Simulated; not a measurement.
# Neighbours in La, shell by shell

La (space group Im3̄m, No. 229), a = 4.110 Å. Cell and atoms were relaxed with PBEsol.

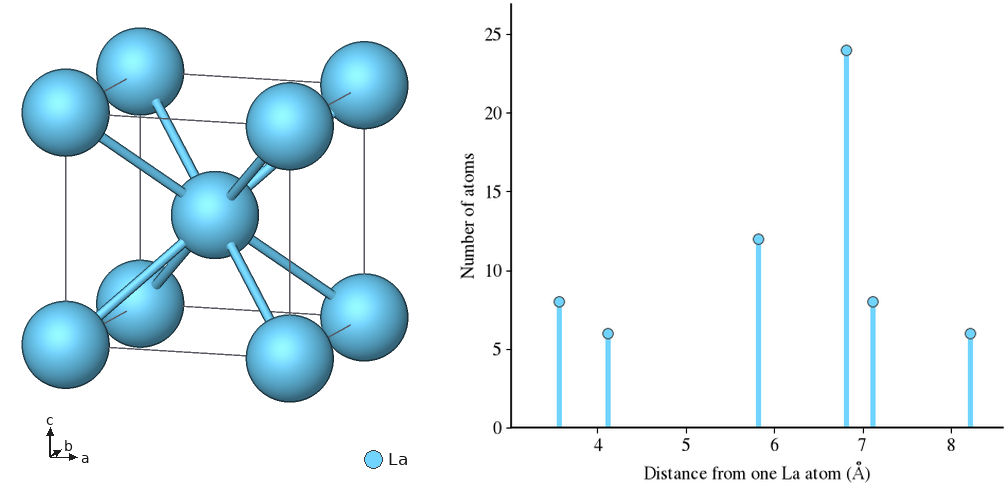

Counting outward from one La, the atoms come in shells: 8 La at 3.56 Å, 6 La at 4.11 Å, 12 La at 5.81 Å and 24 La at 6.82 Å. Eight nearest neighbours with six more only 15 % farther out mark a body-centred cubic lattice. These are the distances at which a pair distribution function of the crystal peaks.

```
distance (Å)  element  atoms
       3.559       La      8
       4.110       La      6
       5.812       La     12
       6.815       La     24
       7.118       La      8
       8.219       La      6
```

Whether La takes this structure at room conditions isn't tested here.

The underlying crystal structure is not the ambient form of La, or its cell was measured under non-ambient conditions.

Measured cost: 2.1 s on 4 threads of Arm Neoverse V2, shared host (cell relaxation, PBEsol, La, 1 atom, k-mesh 16×16×16, cutoff 420 eV).
